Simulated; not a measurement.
## Single-point calculation, with input and output: MnPt (part 1 of 2)

System: MnPt (P4/mmm, 6 atoms in the cell).
Method: DFT r2SCAN, scalar-relativistic, plane waves, PAW, spin-polarised.

The structure derives from an entry of the Crystallography Open Database. It belongs to a series of runs on one base structure; here: the relaxed cell repeated 3 times. Figures and captions count atoms from 1; the log counts them from 0 in places.

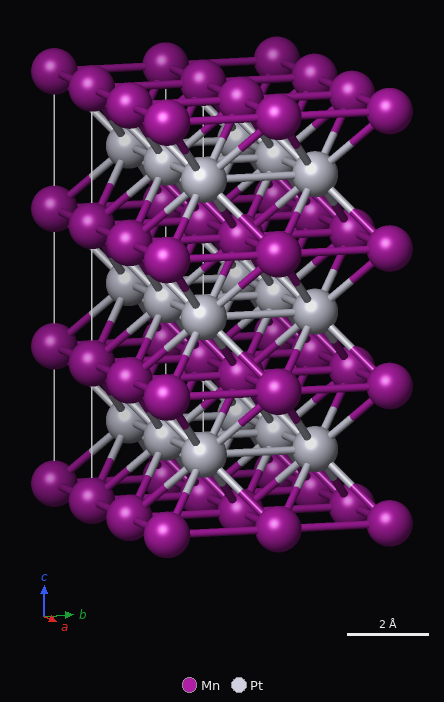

Figure 1. The input geometry (ball-and-stick view of the cell of the calculation, repeated 3 × 2 × 1, seen slightly off an axis). An atom can appear more than once, as a periodic image. Near neighbours in the periodic cell (some may lie outside the picture): Mn has 4 Mn at 2.94 Å and 8 Pt at 2.71 Å; Pt has 8 Mn at 2.71 Å and 4 Pt at 2.94 Å.

### Input
```yaml
crystal:
  lattice:
    - [-2.9352593817, 0.0, 0.0]
    - [0.0, -2.9352593817, 0.0]
    - [0.0, 0.0, 10.4256234892]
  atoms:
    - { symbol: Mn, position: [1.0, 1.0, 0.0], spin: 4.48 }
    - { symbol: Mn, position: [1.0, 1.0, 0.3333333333], spin: 4.48 }
    - { symbol: Mn, position: [1.0, 1.0, 0.6666666667], spin: 4.48 }
    - { symbol: Pt, position: [0.5, 0.5, 0.1666666667], spin: 0.43 }
    - { symbol: Pt, position: [0.5, 0.5, 0.5], spin: 0.43 }
    - { symbol: Pt, position: [0.5, 0.5, 0.8333333333], spin: 0.43 }
basis:
  ecutwfc: 500
kpoints:
  mp_grid: { grid: [20, 20, 6] }
hamiltonian:
  xc: r2scan
scf:
  occupations: { method: gaussian, width: 0.15 }
output:
  forces: true
  stress: true
  eigenvalues: true
  populations: true
  write_density: true
  write_potential: true
  elf: true
  volumetric_format: npy
magnetization:
  spin_polarized: true
```

Machine: 2 threads of Intel Xeon @ 2.70GHz, 189 GiB of memory available, shared host.

Launch command:
```bash
dft run input.yaml --threads 2 --pin off --max-ram 5120MiB --backend cpu --events-out ev --progress --plain --runs-dir out
```

### Log
```
Engine: dft, x86_64-unknown-linux-gnu
Pseudopotentials: kind: paw
Pseudopotential: Mn, paw, valence charge 15, recommended cutoff 500 eV (meta_gga), Mn.paw
Pseudopotential: Pt, paw, valence charge 18, recommended cutoff 500 eV (meta_gga), Pt.paw
Functional definition: r2SCAN
  parameter k0 = 0.174
  parameter k1 = 0.065
  parameter a1 = 4.9479
  exchange = r2scan_x(k0 = k0, k1 = k1, a1 = a1)
  correlation = r2scan_c
Crystal: 6 atoms, lattice volume = 89.825 Å³
Basis set: ecut = 500 eV, 2295 PW (Γ), exchange–correlation on 96×96×320 points (64 copies of the dense FFT grid, shifted against one another)
Bands: 69, of which v1, the nominal top of the filled ones, is band 50 counted from 1 (49 counted from 0)
Symmetry: 48 space group operations
Space group: P4/mmm (ITA 123), of the structure as read, at distance tolerance 4.5e-5 Å
Magnetic group: BNS 123.339 (UNI 999), of the structure as read, at distance tolerance 4.5e-5 Å
k-points: 264 of 2400
Non-local potential: Mn, projectors of the file, l = 0: 3, l = 1: 2, l = 2: 3, l = 3: 1
Non-local potential: Pt, projectors of the file, l = 0: 3, l = 1: 2, l = 2: 2, l = 3: 1
PAW form: soft (Blöchl's): semilocal exchange-correlation on the pseudo side does not see the compensation charge
PAW frozen core: Mn, regenerated for the run's functional (the file was generated under x = pbe(κ = 0.804, μ = 0.2195149727645171), c = pbe(β = 0.06672455060314922))
PAW frozen core: Pt, regenerated for the run's functional (the file was generated under x = pbe(κ = 0.804, μ = 0.2195149727645171), c = pbe(β = 0.06672455060314922))
PAW one-centre angular grid: Mn, 590 points (default); XC on 160 Gauss nodes
PAW one-centre angular grid: Pt, 590 points (default); XC on 160 Gauss nodes
Initial density: superposition of atomic densities (chi_scale 0.1, normalization cell)
Starting moments: Σ|m| = 14.73 μB on 6 of 6 sites
Initial wavefunctions: pseudopotential atomic-orbital guess
Functional: x = r2scan, c = r2scan; τ floored in thin density (d = 2e-4 eV/Å³)
SCF iter   1: F=—  HF=-49325.125444 eV  |F-HF|=—  |Δ(HF+E_count)|=         —  Δρ=3.27e-2 (↑2.74e-2 ↓3.27e-2)  dr2=3.10e0  dr2_τ=3.63e-2  dr2_m=9.84e-2  M=13.740 μB ∫|m|=13.847 μB  β_m=1.00  ethr=3.10e-3  ⟨swp⟩=5.3  Hψ=118159  notcnv=0  defer=598
Mixer restart at iter 1: flushing history
preconditioner: auto → Kerker (q_TF=auto, 2.773 Å⁻¹)  [metal: Δε(μ)=0.013 eV  Ē_g=9.910 eV  σ=0.150 eV  W_gap=0.05  n_scr=28 (ndim 8)  ℏωp=28.0 eV  f_vac=0.000  D(μ)=1.38/eV (n_scr^D=4)]
spin=Collinear: Kerker preconditioning applied to the charge; magnetization (m = ρ↑ − ρ↓) channel mixes plain (no charge-response kernel on spin).
SCF iter   2: F=—  HF=-49325.670492 eV  |F-HF|=—  |Δ(HF+E_count)|=   5.45e-1  Δρ=2.30e-2 (↑1.83e-2 ↓2.30e-2)  dr2=1.59e0  dr2_τ=1.39e-2  dr2_m=1.12e-2  M=13.629 μB ∫|m|=13.934 μB  β_m=1.00  ethr=3.10e-3  ⟨swp⟩=2.0  Hψ=48368  notcnv=0  defer=4106  κ⁻¹=1.0e0(r=1)
SCF iter   3: F=—  HF=-49326.267521 eV  |F-HF|=—  |Δ(HF+E_count)|=   5.97e-1  Δρ=9.39e-3 (↑8.62e-3 ↓9.39e-3)  dr2=2.39e-1  dr2_τ=3.39e-3  dr2_m=9.67e-3  M=13.555 μB ∫|m|=14.087 μB  β_m=1.00  ethr=1.61e-3  ⟨swp⟩=2.0  Hψ=55397  notcnv=0  defer=4106  κ⁻¹=8.4e-2(r=2)
SCF iter   4: F=—  HF=-49326.372671 eV  |F-HF|=—  |Δ(HF+E_count)|=         —  Δρ=4.57e-3 (↑4.57e-3 ↓4.51e-3)  dr2=4.54e-2  dr2_τ=1.22e-3  dr2_m=4.43e-4  M=13.595 μB ∫|m|=14.114 μB  β_m=1.00  ethr=2.42e-4  ⟨swp⟩=2.1  Hψ=58388  notcnv=0  defer=4076  κ⁻¹=8.4e-2(r=2)
SCF iter   5: F=—  HF=-49326.367984 eV  |F-HF|=—  |Δ(HF+E_count)|=   4.69e-3  Δρ=3.31e-3 (↑3.31e-3 ↓3.16e-3)  dr2=2.14e-2  dr2_τ=5.97e-4  dr2_m=8.78e-5  M=13.603 μB ∫|m|=14.094 μB  β_m=1.00  ethr=4.58e-5  ⟨swp⟩=1.0  Hψ=36989  notcnv=0  defer=4058  κ⁻¹=4.4e-3(r=3)
SCF iter   6: F=—  HF=-49326.371347 eV  |F-HF|=—  |Δ(HF+E_count)|=   3.36e-3  Δρ=1.06e-3 (↑8.94e-4 ↓1.06e-3)  dr2=1.31e-3  dr2_τ=4.39e-5  dr2_m=6.15e-5  M=13.604 μB ∫|m|=14.076 μB  β_m=1.00  ethr=2.16e-5  ⟨swp⟩=2.1  Hψ=61298  notcnv=0  defer=4058  κ⁻¹=6.4e-4(r=4)
SCF iter   7: F=—  HF=-49326.373245 eV  |F-HF|=—  |Δ(HF+E_count)|=   1.90e-3  Δρ=6.14e-4 (↑5.24e-4 ↓6.14e-4)  dr2=5.62e-4  dr2_τ=1.37e-5  dr2_m=9.02e-6  M=13.604 μB ∫|m|=14.086 μB  β_m=1.00  ethr=1.33e-6  ⟨swp⟩=2.1  Hψ=56492  notcnv=0  defer=4058  κ⁻¹=1.1e-4(r=5)
SCF iter   8: F=—  HF=-49326.374000 eV  |F-HF|=—  |Δ(HF+E_count)|=   7.55e-4  Δρ=2.51e-4 (↑2.51e-4 ↓2.06e-4)  dr2=1.05e-4  dr2_τ=2.05e-6  dr2_m=1.02e-5  M=13.607 μB ∫|m|=14.097 μB  β_m=1.00  ethr=5.67e-7  ⟨swp⟩=2.0  Hψ=61598  notcnv=0  defer=4058  κ⁻¹=1.5e-5(r=6)
SCF iter   9: F=—  HF=-49326.374117 eV  |F-HF|=—  |Δ(HF+E_count)|=   1.17e-4  Δρ=1.34e-4 (↑1.34e-4 ↓1.23e-4)  dr2=3.41e-5  dr2_τ=7.48e-7  dr2_m=2.02e-6  M=13.608 μB ∫|m|=14.095 μB  β_m=1.00  ethr=1.07e-7  ⟨swp⟩=2.0  Hψ=56161  notcnv=0  defer=4058  κ⁻¹=5.5e-6(r=7)
SCF iter  10: F=—  HF=-49326.374156 eV  |F-HF|=—  |Δ(HF+E_count)|=   3.87e-5  Δρ=8.31e-5 (↑8.11e-5 ↓8.31e-5)  dr2=1.14e-5  dr2_τ=2.48e-7  dr2_m=3.25e-7  M=13.608 μB ∫|m|=14.094 μB  β_m=1.00  ethr=3.44e-8  ⟨swp⟩=2.5  Hψ=56923  notcnv=0  defer=4058  κ⁻¹=1.1e-6(r=8)
SCF iter  11: F=—  HF=-49326.374173 eV  |F-HF|=—  |Δ(HF+E_count)|=   1.71e-5  Δρ=4.15e-5 (↑4.15e-5 ↓4.08e-5)  dr2=3.05e-6  dr2_τ=6.66e-8  dr2_m=2.49e-7  M=13.608 μB ∫|m|=14.095 μB  β_m=1.00  ethr=1.16e-8  ⟨swp⟩=2.0  Hψ=61795  notcnv=0  defer=4058  κ⁻¹=7.2e-7(r=8)
SCF iter  12: F=—  HF=-49326.374176 eV  |F-HF|=—  |Δ(HF+E_count)|=   2.99e-6  Δρ=2.02e-5 (↑2.02e-5 ↓1.84e-5)  dr2=6.17e-7  dr2_τ=1.53e-8  dr2_m=9.12e-9  M=13.608 μB ∫|m|=14.095 μB  β_m=1.00  ethr=3.09e-9  ⟨swp⟩=2.0  Hψ=60695  notcnv=0  defer=4058  κ⁻¹=7.6e-6(r=8)
SCF iter  13: F=—  HF=-49326.374177 eV  |F-HF|=—  |Δ(HF+E_count)|=   8.96e-7  Δρ=1.19e-5 (↑1.15e-5 ↓1.19e-5)  dr2=2.33e-7  dr2_τ=4.65e-9  dr2_m=6.70e-9  M=13.608 μB ∫|m|=14.095 μB  β_m=1.00  ethr=6.23e-10  ⟨swp⟩=2.0  Hψ=62589  notcnv=0  defer=4058  κ⁻¹=2.1e-6(r=8)
SCF iter  14: F=—  HF=-49326.374178 eV  |F-HF|=—  |Δ(HF+E_count)|=   8.28e-7  Δρ=3.99e-6 (↑3.96e-6 ↓3.99e-6)  dr2=2.33e-8  dr2_τ=1.13e-9  dr2_m=1.02e-9  M=13.608 μB ∫|m|=14.095 μB  β_m=1.00  ethr=2.35e-10  ⟨swp⟩=2.0  Hψ=62687  notcnv=0  defer=4058  κ⁻¹=8.1e-6(r=8)
SCF iter  15: F=—  HF=-49326.374177 eV  |F-HF|=—  |Δ(HF+E_count)|=   4.02e-8  Δρ=2.57e-6 (↑2.57e-6 ↓2.53e-6)  dr2=8.78e-9  dr2_τ=5.43e-10  dr2_m=1.21e-10  M=13.608 μB ∫|m|=14.095 μB  β_m=1.00  ethr=2.35e-11  ⟨swp⟩=2.0  Hψ=60798  notcnv=0  defer=4058  κ⁻¹=7.5e-6(r=8)
SCF iter  16: F=-49326.374177 eV  HF=-49326.374177 eV  |F-HF|=4.07e-9  |Δ(HF+E_count)|=   1.48e-8  Δρ=1.12e-6 (↑1.03e-6 ↓1.12e-6)  dr2=1.62e-9  dr2_τ=7.70e-11  dr2_m=1.03e-10  M=13.608 μB ∫|m|=14.095 μB  ethr=8.87e-12  ⟨swp⟩=11.2  Hψ=243046  notcnv=0
SCF 1 converged in 16 iterations: F = -49326.374177 eV  dr2 = 1.62e-9
  greatest PAW one-centre occupation: 1.004 electrons in one spin orbital (limit 2), on the Mn atom at site 2 (counted from 0), in its partial waves of l = 1
```

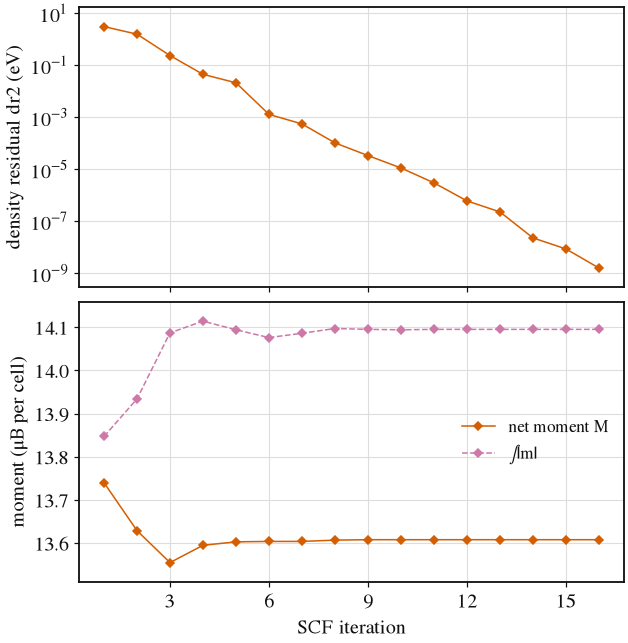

Figure 2. Convergence of the self-consistent field: density residual dr2 and magnetic moment against the SCF iteration. The residual falls at every step. The net moment goes from 13.7 to 13.6 μB per cell.

```
this state was not tested for a lower state beside it, because the mixer in use, unlike msr1, does not test its closes by its own steps (another_mixer; see scf.mixing.algorithm and scf.lower_state_search)
SCF converged after 16 iterations
Magnetization: 13.6084 μB (56.3042 up, 42.6958 down)
Absolute magnetization: 14.0989 μB (∫|ρ↑−ρ↓|, with the PAW one-centre terms)
Spin contamination: 0.3676 ħ² per cell (⟨S²⟩ above its minimum at these occupations)
Per-site moments (μB) at R_I (Å): [(4.091941583438113, 1.1165835692285173), (4.091941583438113, 1.1165835692285173), (4.091941583438113, 1.1165835692285173), (0.40205766286214045, 1.1165835692285173), (0.40205766286214, 1.1165835692285173), (0.4020576628621401, 1.1165835692285173)]
Free energy (F): -49326.374177 eV
Harris-Foulkes:  -49326.374177 eV  (|F-HF|=4.07e-9)
Internal energy: -49326.357491 eV  (E = F + TS)
E sigma→0 (E₀):  -49326.365834 eV
Entropy (-TS):   -0.016686 eV (-2.781 meV/atom)
Fermi energy:    19.006273 eV
--- Per-component energies (eV) ---
  E_band       = -1267.201376
  E_kinetic    = 2815.482670
  E_local      = -10199.030862  (includes V_loc(G=0)·N_el)
  E_nonlocal   = 1357.207211
  E_hartree    = 4007.646762
  E_xc         = -1077.098515
  E_vxc        = -1495.019181  (∫ρ·V_xc dr)
  E_paw        = -32385.708900  (= ΣΔE_a)
  E_vpaw       = -1860.029174  (= ΣTr[D̂ρ^β])
  E_aug_tail   = 0.000459  (compensation charges beyond the density's cutoff)
  E_vtau       = 98.895006  (kinetic-family band-sum trace: ∫τ·v_τ [+ j·A + Jᵃ·Aᵃ] dr)
  E_ewald      = -13843.312703
  E_core_change = -1.543613  (= ΣΔE_core)
  E_smearing   = -0.016686  (= −TS)
  E_closure    = 0.000000  (closes the sum)
  Σ components = -49326.374177   (vs F -49326.374177, Δ=0.00e0)
--- Forces (eV/Å), atoms counted from 1 ---
  atom   1  Mn    -0.00000000     0.00000000     0.00000000
  atom   2  Mn    -0.00000000     0.00000000     0.00000000
  atom   3  Mn    -0.00000000     0.00000000     0.00000000
  atom   4  Pt     0.00000000     0.00000000    -0.00000000
  atom   5  Pt     0.00000000     0.00000000     0.00000000
  atom   6  Pt    -0.00000000     0.00000000     0.00000000
  max |Σ_I F_I| component: 3.15e-26 eV/Å
```

Cost: the r2SCAN single point behind this (6 atoms in its input) needed 6.3 min of wall time on 2 threads of Intel Xeon at 2.7 GHz. The machine was shared, and the program was a development build.
